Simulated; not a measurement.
# Si₂ (singlet): from Hartree-Fock to the top rungs at distance Si1–Si2 = 7.661 Å, cc-pVDZ

How much of the correlation energy of Si₂ (singlet) does each wave-function method recover here?

Computed with an electronic-structure code, Gaussian basis. Level: cc-pVDZ, core rule «outside noble gas», up to 10 orbitals frozen.

To be run: UHF; CCSD(T) on RHF; CCSD(T) on UHF; BCCD(T) on RHF; CISD; CCSDT(Q) on RHF; CCSDT(Q) on UHF; CASSCF and MRCISD+Q, 2 electrons in 2 orbitals; CASSCF and NEVPT2, 2 electrons in 2 orbitals; CASSCF and MRCISD+Q, 8 electrons in 8 orbitals; CASSCF and NEVPT2, 8 electrons in 8 orbitals.

25 further runs of the same task are left out: 1 for a known fault of the program, 16 that didn't finish, 8 set aside as unsound or not needed.

**1. The system**

The geometry derives from a PBE0/def2-TZVP stationary point (not a proven minimum). One bond is set to the value named and the two fragments are kept rigid.

2 atoms, charge 0, spin multiplicity 1.

Atoms are counted from 1 here; the program's logs count them from 0.

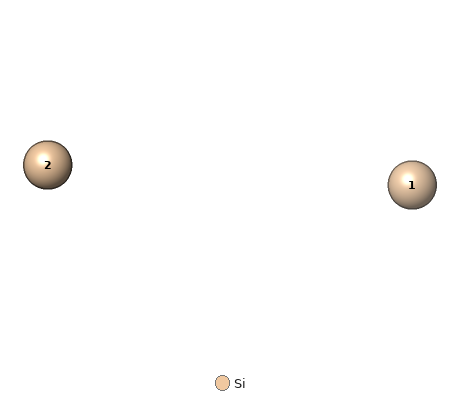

The geometry (silicon light orange); atoms are numbered from 1 in the order of the file.

In the tables R marks a restricted determinant and U an unrestricted one; 'pair' is the active space of 2 electrons in 2 orbitals; 'valence' is the active space of 8 electrons in 8 orbitals; energies count from the table's Hartree-Fock row.

**2. UHF**

in.yaml

```yaml
crystal:
  periodic: [false, false, false]
  atoms:
    - {symbol: Si, position_ang: [0.000000, 0.000000, 0.000000]}
    - {symbol: Si, position_ang: [0.000000, 0.000000, 7.661000]}
basis:
  gaussian: {orbitals: cc-pVDZ}
magnetization: {spin_polarized: true, initial_magnetization: 0}
hamiltonian: {xc: hf}
output: {orbitals: {seedname: orbitals}}
```

Command:

```sh
> dft run in.yaml --threads 1 --pin off --events-out ev --progress --plain --max-ram 2393MiB
```

Standard output:

```text
Functional definition: HF
  name "HF"
  cite "Fock, Z. Phys. 61, 126 (1930) doi:10.1007/BF01340294"
  parent pbe
  exchange = exact_x
  correlation = 0
370 factors; integrals over basis functions are off by at most 9.6e-5 eV
mean field evaluation 1: about -15711.7411 eV, gradient 1.2e0 eV
mean field evaluation 2: about -15711.7411 eV, gradient 1.2e0 eV
mean field evaluation 4: about -15711.7598 eV, gradient 2.8e-1 eV
mean field evaluation 8: about -15711.7610 eV, gradient 1.4e-2 eV
mean field evaluation 16: about -15711.7610 eV, gradient 9.4e-6 eV
mean field evaluation 32: about -15720.0209 eV, gradient 2.2e-5 eV
mean field evaluation 64: about -15720.0234 eV, gradient 1.9e-5 eV
mean field evaluation 96: about -15720.0211 eV, gradient 7.0e-3 eV
mean field evaluation 128: about -15719.3162 eV, gradient 1.4e-1 eV
mean field evaluation 160: about -15719.3193 eV, gradient 9.5e-4 eV
mean field evaluation 192: about -15718.1921 eV, gradient 8.1e0 eV
mean field evaluation 224: about -15720.0233 eV, gradient 1.7e-3 eV
mean field evaluation 256: about -15719.3170 eV, gradient 7.3e0 eV
mean field evaluation 288: about -15719.9753 eV, gradient 9.1e-1 eV
mean field evaluation 320: about -15720.0167 eV, gradient 3.8e-1 eV
mean field evaluation 352: about -15720.0126 eV, gradient 5.4e-1 eV
mean field evaluation 384: about -15719.3179 eV, gradient 3.1e-1 eV
mean field evaluation 416: about -15719.1251 eV, gradient 3.2e0 eV
mean field evaluation 448: about -15714.5556 eV, gradient 4.3e0 eV
mean field evaluation 480: about -15714.8170 eV, gradient 1.8e0 eV
mean field -15720.02359042 eV, -577.7002115332 hartree, gradient 3.9e-6 eV, S^2 2.021893; 10 other end points of the search recorded, 0 dependent functions left out
reference -15720.02359042 eV, -577.7002115332 hartree; 14, 14 occupied and 22, 22 virtual orbitals, 370 factors
Total energy: -15720.02359042 eV, -577.7002115332 hartree
```

Run time: 2.6 s. Hardware: 1 thread of Arm Neoverse V1, shared host.

From the report: ⟨S²⟩ of the determinant 2.022 (pure singlet: 0.00). The determinant is far from a pure spin state, so its energy mixes those of several spin states (harmless only where they are near-degenerate, as at dissociation).

The unrestricted solution breaks the spin symmetry, so the restricted determinant is unstable here.

**3. CCSD(T) on RHF**

in.yaml

```yaml
crystal:
  periodic: [false, false, false]
  atoms:
    - {symbol: Si, position_ang: [0.000000, 0.000000, 0.000000]}
    - {symbol: Si, position_ang: [0.000000, 0.000000, 7.661000]}
basis:
  gaussian: {orbitals: cc-pVDZ}
magnetization: {spin_polarized: false}
correlation: {method: ccsd_t, electrons: outside_noble_gas}
output: {forces: true}
```

Launched as before.

Standard output, cut to the lines that bear on the results:

```text
Functional definition: HF
  name "HF"
  cite "Fock, Z. Phys. 61, 126 (1930) doi:10.1007/BF01340294"
  parent pbe
[...]
370 factors; integrals over basis functions are off by at most 9.6e-5 eV
[...]
mean field -15716.59121602 eV, -577.5740741006 hartree, gradient 1.2e-11 eV, S^2 0.000000; 23 other end points of the search recorded, 0 dependent functions left out; unrestricted orbitals would lower it
determinant -15716.59121602 eV, -577.5740741006 hartree, with singles and doubles -15721.23100735 eV, -577.7445832869 hartree
determinant -15716.59015905 eV, -577.5740352578 hartree, with singles and doubles -15721.23047074 eV, -577.7445635671 hartree
determinant -15716.58249106 eV, -577.5737534643 hartree, with singles and doubles -15721.22697770 eV, -577.7444352000 hartree
determinant -15716.57904699 eV, -577.5736268971 hartree, with singles and doubles -15721.22545506 eV, -577.7443792440 hartree
[...]
unrestricted determinant -15720.02358992 eV, -577.7002115148 hartree, S^2 2.0219
10 core orbitals not correlated: weight in the atoms' cores, before any rotation towards them, 1.000 or more for the frozen orbitals, at most 0.000 for the correlated occupied ones
reference -15716.59121602 eV, -577.5740741006 hartree; 4, 4 occupied and 22, 22 virtual orbitals, 370 factors
second order -2.98738824 eV of doubles, -0.00000000 eV of singles
cycle   1  -4.66834221 eV  change    3.5e-6 eV  update   6.6e-6
[...]
cycle  26  -4.66834947 eV  change  -1.8e-11 eV  update   1.0e-9
perturbative correction -0.15348681 eV, -0.0056405362 hartree
WARN: in the space of 8 natural orbitals, full CI finds another state of this spin 2.266 eV below this run's state, or below the method's energy where it doesn't find this run's state
[...]
Total energy: -15721.41305230 eV, -577.7512733155 hartree
Atom 0 at     0.000000     0.000000     0.000000 Å, force    -0.000000    -0.000000     0.001414 eV/Å
Atom 1 at     0.000000     0.000000     7.661000 Å, force     0.000000     0.000000    -0.001414 eV/Å
Dipole moment:     0.000000     0.000000     0.004629 e Å
```

It took 6 s on 1 thread of Arm Neoverse V1, shared host.

From the report: correlation -4.8218 eV; T1 0.012; largest double amplitude 0.34. The report marks this result as in doubt.

**4. CCSD(T) on UHF**

in.yaml, as its differences from that of step 3:

```diff
@@ -7,3 +7,3 @@
   gaussian: {orbitals: cc-pVDZ}
-magnetization: {spin_polarized: false}
+magnetization: {spin_polarized: true, initial_magnetization: 0}
 correlation: {method: ccsd_t, electrons: outside_noble_gas}
```

The command is unchanged.

Standard output, cut to the lines that bear on the results:

```text
Functional definition: HF
  name "HF"
  cite "Fock, Z. Phys. 61, 126 (1930) doi:10.1007/BF01340294"
  parent pbe
[...]
370 factors; integrals over basis functions are off by at most 9.6e-5 eV
[...]
mean field -15720.02359042 eV, -577.7002115332 hartree, gradient 1.6e-10 eV, S^2 2.021893; 37 other end points of the search recorded, 0 dependent functions left out
determinant -15720.02359042 eV, -577.7002115332 hartree, with singles and doubles -15723.50684633 eV, -577.8282188269 hartree
determinant -15720.02335679 eV, -577.7002029475 hartree, with singles and doubles -15723.50665501 eV, -577.8282117961 hartree
determinant -15720.02164568 eV, -577.7001400654 hartree, with singles and doubles -15723.50518103 eV, -577.8281576283 hartree
determinant -15720.02086769 eV, -577.7001114746 hartree, with singles and doubles -15723.50450435 eV, -577.8281327606 hartree
[...]
determinant -15711.76100332 eV, -577.3965670578 hartree, with singles and doubles -15719.88713251 eV, -577.6951967976 hartree
10 core orbitals not correlated: weight in the atoms' cores, before any rotation towards them, 1.000 or more for the frozen orbitals, at most 0.000 for the correlated occupied ones
reference -15720.02359042 eV, -577.7002115332 hartree; 4, 4 occupied and 22, 22 virtual orbitals, 370 factors
second order -2.44590331 eV of doubles, -0.00000000 eV of singles
cycle   1  -3.48400638 eV  change    3.8e-7 eV  update   3.5e-6
[...]
cycle   4  -3.48400398 eV  change   -1.5e-9 eV  update  7.3e-10
perturbative correction -0.05430819 eV, -0.0019957893 hartree
[...]
Total energy: -15723.56190259 eV, -577.8302421073 hartree
Atom 0 at     0.000000     0.000000     0.000000 Å, force    -0.000000     0.000000     0.001263 eV/Å
Atom 1 at     0.000000     0.000000     7.661000 Å, force     0.000000    -0.000000    -0.001263 eV/Å
Dipole moment:    -0.000000     0.000000     0.003436 e Å
```

Run time: 12 s. Hardware: 1 thread of Arm Neoverse V1, shared host.

From the report: ⟨S²⟩ of the determinant 2.022 (pure singlet: 0.00); correlation -3.5383 eV; T1 0.010; largest double amplitude 0.11. The determinant is far from a pure spin state, so its energy mixes those of several spin states (harmless only where they are near-degenerate, as at dissociation).

**5. BCCD(T) on RHF**

in.yaml

```yaml
crystal:
  periodic: [false, false, false]
  atoms:
    - {symbol: Si, position_ang: [0.000000, 0.000000, 0.000000]}
    - {symbol: Si, position_ang: [0.000000, 0.000000, 7.661000]}
basis:
  gaussian: {orbitals: cc-pVDZ}
magnetization: {spin_polarized: false}
correlation: {method: bccd_t, electrons: outside_noble_gas}
```

Same command.

Standard output, cut to the lines that bear on the results:

```text
Functional definition: HF
  name "HF"
  cite "Fock, Z. Phys. 61, 126 (1930) doi:10.1007/BF01340294"
  parent pbe
[...]
370 factors; integrals over basis functions are off by at most 9.6e-5 eV
[...]
mean field -15716.59121602 eV, -577.5740741006 hartree, gradient 1.2e-11 eV, S^2 0.000000; 23 other end points of the search recorded, 0 dependent functions left out; unrestricted orbitals would lower it
determinant -15716.59121602 eV, -577.5740741006 hartree, with singles and doubles -15721.23100735 eV, -577.7445832869 hartree
determinant -15716.59015905 eV, -577.5740352578 hartree, with singles and doubles -15721.23047074 eV, -577.7445635671 hartree
determinant -15716.58249106 eV, -577.5737534643 hartree, with singles and doubles -15721.22697770 eV, -577.7444352000 hartree
determinant -15716.57904699 eV, -577.5736268971 hartree, with singles and doubles -15721.22545506 eV, -577.7443792440 hartree
[...]
determinant -15716.57904699 eV, -577.5736268971 hartree, with singles and doubles -15721.25503547 eV, -577.7454663042 hartree
determinant -15716.57058388 eV, -577.5733158835 hartree, with singles and doubles -15721.25201848 eV, -577.7453554319 hartree
[...]
unrestricted determinant -15720.02358992 eV, -577.7002115148 hartree, S^2 2.0219
10 core orbitals not correlated: weight in the atoms' cores, before any rotation towards them, 1.000 or more for the frozen orbitals, at most 0.000 for the correlated occupied ones
reference -15716.59121602 eV, -577.5740741006 hartree; 4, 4 occupied and 22, 22 virtual orbitals, 370 factors
second order -2.98738824 eV of doubles, -0.00000000 eV of singles
cycle   1  -4.66605137 eV  change    2.3e-3 eV  update   2.9e-3
[...]
cycle  12  -4.66406466 eV  change   -8.7e-7 eV  update   6.6e-6
perturbative correction -0.15431364 eV, -0.0056709217 hartree
WARN: in the space of 8 natural orbitals, full CI finds another state of this spin 2.267 eV below this run's state, or below the method's energy where it doesn't find this run's state
Total energy: -15721.40959432 eV, -577.7511462371 hartree
```

It took 5.5 s on 1 thread of Arm Neoverse V1, shared host.

From the report: correlation -4.8184 eV; largest double amplitude 0.34. The report marks this result as in doubt.

**6. CISD**

in.yaml, as its differences from that of step 5:

```diff
@@ -7,3 +7,2 @@
   gaussian: {orbitals: cc-pVDZ}
-magnetization: {spin_polarized: false}
-correlation: {method: bccd_t, electrons: outside_noble_gas}
+correlation: {active_space: {ras: {orbitals: [4, 0, 22], electrons: 8, max_holes: 2, max_particles: 2}, fixed_orbitals: true}}
```

Launched as before.

Standard output, cut to the lines that bear on the results:

```text
Functional definition: HF
  name "HF"
  cite "Fock, Z. Phys. 61, 126 (1930) doi:10.1007/BF01340294"
  parent pbe
[...]
370 factors; integrals over basis functions are off by at most 9.6e-5 eV
[...]
mean field -15716.59121602 eV, -577.5740741006 hartree, gradient 1.2e-11 eV, S^2 0.000000; 23 other end points of the search recorded, 0 dependent functions left out
reference -15716.59121602 eV, -577.5740741006 hartree; 14, 14 occupied and 22, 22 virtual orbitals, 370 factors
state -15720.52129509 eV, -577.7185018424 hartree
Total energy: -15720.52129509 eV, -577.7185018424 hartree
```

It took 1.7 s on 1 thread of Arm Neoverse V1, shared host.

From the report: 2,923 determinants.

**7. CCSDT(Q) on RHF**

in.yaml

```yaml
crystal:
  periodic: [false, false, false]
  atoms:
    - {symbol: Si, position_ang: [0.000000, 0.000000, 0.000000]}
    - {symbol: Si, position_ang: [0.000000, 0.000000, 7.661000]}
basis:
  gaussian: {orbitals: cc-pVDZ}
magnetization: {spin_polarized: false}
correlation: {method: ccsdt_q, electrons: outside_noble_gas}
```

The command is unchanged.

Standard output:

```text
Functional definition: HF
  name "HF"
  cite "Fock, Z. Phys. 61, 126 (1930) doi:10.1007/BF01340294"
  parent pbe
  exchange = exact_x
  correlation = 0
609 factors; integrals over basis functions are off by at most 2.5e-8 eV
mean field evaluation 1: about -15711.7411 eV, gradient 1.7e0 eV
mean field evaluation 2: about -15711.7411 eV, gradient 1.7e0 eV
mean field evaluation 4: about -15711.7609 eV, gradient 9.4e-2 eV
mean field evaluation 8: about -15711.7610 eV, gradient 2.8e-2 eV
mean field evaluation 16: about -15716.5817 eV, gradient 1.2e0 eV
mean field evaluation 32: about -15716.5912 eV, gradient 7.5e-9 eV
mean field evaluation 64: about -15716.5912 eV, gradient 2.4e-3 eV
mean field evaluation 96: about -15711.6703 eV, gradient 3.6e0 eV
mean field evaluation 128: about -15716.5901 eV, gradient 1.2e-2 eV
mean field evaluation 160: about -15716.5832 eV, gradient 1.7e-1 eV
mean field evaluation 192: about -15716.5901 eV, gradient 1.5e-2 eV
mean field evaluation 224: about -15716.5912 eV, gradient 2.5e-3 eV
mean field evaluation 256: about -15716.5907 eV, gradient 6.3e-2 eV
mean field evaluation 288: about -15716.5832 eV, gradient 2.8e-1 eV
mean field evaluation 320: about -15716.5705 eV, gradient 1.0e-1 eV
mean field evaluation 352: about -15716.5496 eV, gradient 2.5e0 eV
mean field evaluation 384: about -15716.5912 eV, gradient 4.0e-3 eV
mean field evaluation 416: about -15716.5790 eV, gradient 2.7e-1 eV
mean field evaluation 448: about -15711.7537 eV, gradient 3.2e-4 eV
mean field evaluation 480: about -15711.6782 eV, gradient 6.8e-2 eV
mean field evaluation 512: about -15716.5706 eV, gradient 5.6e-3 eV
mean field -15716.59121421 eV, -577.5740740341 hartree, gradient 5.9e-12 eV, S^2 0.000000; 23 other end points of the search recorded, 0 dependent functions left out; unrestricted orbitals would lower it
[... 1 line left out ...]
determinant -15716.59121421 eV, -577.5740740341 hartree, with singles and doubles -15721.23103850 eV, -577.7445844319 hartree
determinant -15716.59015749 eV, -577.5740352003 hartree, with singles and doubles -15721.23050520 eV, -577.7445648334 hartree
determinant -15716.58248914 eV, -577.5737533935 hartree, with singles and doubles -15721.22701221 eV, -577.7444364684 hartree
determinant -15716.57904507 eV, -577.5736268264 hartree, with singles and doubles -15721.22548860 eV, -577.7443804766 hartree
determinant -15716.57058391 eV, -577.5733158846 hartree, with singles and doubles -15721.22186083 eV, -577.7442471585 hartree
determinant -15711.76100201 eV, -577.3965670098 hartree, with singles and doubles -15719.88715517 eV, -577.6951976302 hartree
determinant -15716.59121421 eV, -577.5740740341 hartree, with singles and doubles -15721.25959119 eV, -577.7456337239 hartree
determinant -15716.59015749 eV, -577.5740352003 hartree, with singles and doubles -15721.25919673 eV, -577.7456192276 hartree
determinant -15716.58248914 eV, -577.5737533935 hartree, with singles and doubles -15721.25632164 eV, -577.7455135700 hartree
determinant -15716.57904507 eV, -577.5736268264 hartree, with singles and doubles -15721.25506558 eV, -577.7454674105 hartree
determinant -15716.57058391 eV, -577.5733158846 hartree, with singles and doubles -15721.25205004 eV, -577.7453565917 hartree
[... 14 lines left out ...]
unrestricted determinant -15720.02353552 eV, -577.7002095157 hartree, S^2 2.0219
10 core orbitals not correlated: weight in the atoms' cores, before any rotation towards them, 1.000 or more for the frozen orbitals, at most 0.000 for the correlated occupied ones
[... 1 line left out ...]
second order -2.98742830 eV of doubles, -0.00000000 eV of singles
[... 337 lines left out ...]
the amplitudes didn't converge, or were refused; trying again from the screening CCSD amplitudes
[... 330 lines left out ...]
Error: not converged in 300 cycles: update norm 5.944e-6, energy change 1.247e-8 eV, smallest ratio of the change in the update to the step in singles and doubles: 5.0e-3
```

Wall time 28 s (1 thread of Arm Neoverse V1, shared host).

The run did not converge; it gives no energy for the table.

**8. CCSDT(Q) on UHF**

in.yaml, as its differences from that of step 7:

```diff
@@ -7,3 +7,3 @@
   gaussian: {orbitals: cc-pVDZ}
-magnetization: {spin_polarized: false}
+magnetization: {spin_polarized: true, initial_magnetization: 0}
 correlation: {method: ccsdt_q, electrons: outside_noble_gas}
```

The command is unchanged.

Standard output, cut to the lines that bear on the results:

```text
Functional definition: HF
  name "HF"
  cite "Fock, Z. Phys. 61, 126 (1930) doi:10.1007/BF01340294"
  parent pbe
[...]
609 factors; integrals over basis functions are off by at most 2.5e-8 eV
[...]
mean field -15720.02359618 eV, -577.7002117448 hartree, gradient 6.1e-11 eV, S^2 2.021893; 37 other end points of the search recorded, 0 dependent functions left out
determinant -15720.02359618 eV, -577.7002117448 hartree, with singles and doubles -15723.50686601 eV, -577.8282195502 hartree
determinant -15720.02336255 eV, -577.7002031592 hartree, with singles and doubles -15723.50667458 eV, -577.8282125154 hartree
determinant -15720.02165147 eV, -577.7001402780 hartree, with singles and doubles -15723.50520069 eV, -577.8281583509 hartree
determinant -15720.02087348 eV, -577.7001116874 hartree, with singles and doubles -15723.50452442 eV, -577.8281334983 hartree
[...]
determinant -15720.01892750 eV, -577.7000401741 hartree, with singles and doubles -15723.50354222 eV, -577.8280974031 hartree
determinant -15716.57058391 eV, -577.5733158846 hartree, with singles and doubles -15721.22460404 eV, -577.7443479697 hartree
determinant -15711.76100201 eV, -577.3965670098 hartree, with singles and doubles -15719.88715438 eV, -577.6951976011 hartree
10 core orbitals not correlated: weight in the atoms' cores, before any rotation towards them, 1.000 or more for the frozen orbitals, at most 0.000 for the correlated occupied ones
reference -15720.02359618 eV, -577.7002117448 hartree; 4, 4 occupied and 22, 22 virtual orbitals, 609 factors
second order -2.44591795 eV of doubles, -0.00000000 eV of singles
cycle   1  -3.15052484 eV  change   -7.0e-1 eV  update   8.1e-2
[...]
cycle  24  -3.55997840 eV  change    3.0e-9 eV  update   9.1e-7
perturbative correction -0.00190840 eV, -0.0000701325 hartree
Total energy: -15723.58548298 eV, -577.8311086704 hartree
```

It took 19 s on 1 thread of Arm Neoverse V1, shared host.

From the report: ⟨S²⟩ of the determinant 2.022 (pure singlet: 0.00); correlation -3.5619 eV; T1 0.009; largest double amplitude 0.11. The determinant is far from a pure spin state, so its energy mixes those of several spin states (harmless only where they are near-degenerate, as at dissociation).

**9. CASSCF and MRCISD+Q, 2 electrons in 2 orbitals**

in.yaml

```yaml
crystal:
  periodic: [false, false, false]
  atoms:
    - {symbol: Si, position_ang: [0.000000, 0.000000, 0.000000]}
    - {symbol: Si, position_ang: [0.000000, 0.000000, 7.661000]}
basis:
  gaussian: {orbitals: cc-pVDZ}
correlation: {method: fic_mrcisd_q, electrons: outside_noble_gas, active_space: {window: {electrons: 2, orbitals: 2}}}
```

The command is unchanged.

Standard output, cut to the lines that bear on the results:

```text
Functional definition: HF
  name "HF"
  cite "Fock, Z. Phys. 61, 126 (1930) doi:10.1007/BF01340294"
  parent pbe
[...]
370 factors; integrals over basis functions are off by at most 9.6e-5 eV
[...]
mean field -15716.59121602 eV, -577.5740741006 hartree, gradient 5.1e-6 eV, S^2 0.000000; 23 other end points of the search recorded, 0 dependent functions left out; unrestricted orbitals would lower it
reference -15716.57904699 eV, -577.5736268971 hartree; 14, 14 occupied and 22, 22 virtual orbitals, 370 factors
state -15717.12590248 eV, -577.5937234656 hartree
contracted CI cycle   1: correlation 0.00000000 eV, 0.0000000000 hartree, residual 1.09e1 eV
contracted CI cycle   2: correlation -3.57320118 eV, -0.1313127214 hartree, residual 2.00e0 eV
contracted CI cycle   3: correlation -3.72000147 eV, -0.1367075325 hartree, residual 5.81e-1 eV
contracted CI cycle   4: correlation -3.73895143 eV, -0.1374039308 hartree, residual 2.88e-1 eV
[...]
contracted CI cycle  10: correlation -5.98165507 eV, -0.2198217693 hartree, residual 5.98e-4 eV
contracted CI cycle  11: correlation -5.98165508 eV, -0.2198217697 hartree, residual 1.83e-4 eV
contracted CI cycle  12: correlation -5.98165508 eV, -0.2198217698 hartree, residual 5.26e-5 eV
contracted CI cycle  13: correlation -5.98165508 eV, -0.2198217698 hartree, residual 1.48e-5 eV
contracted CI cycle  14: correlation -5.98165508 eV, -0.2198217698 hartree, residual 5.36e-6 eV
state -15715.57935724 eV, -577.5368889764 hartree; corrected -15725.63284126 eV, -577.9063476995 hartree
state -15715.57935724 eV, -577.5368889764 hartree; corrected -15725.63284126 eV, -577.9063476995 hartree
the orbitals are reached from a further start. From the first start the search ends at -15717.12590248 eV, -577.5937234656 hartree
WARN: the results are in doubt because another end's mean lies 1.547 eV lower, and its corrected mean 4.183 eV higher
Total energy: -15725.63284126 eV, -577.9063476995 hartree
In doubt: another end's mean lies 1.547 eV lower, and its corrected mean 4.183 eV higher
```

Wall time 12 s (1 thread of Arm Neoverse V1, shared host).

From the report: 2 determinants; active occupations 1.00, 1.00. The program marks this result as in doubt; its last lines say why.

[end of part 1 of 2]
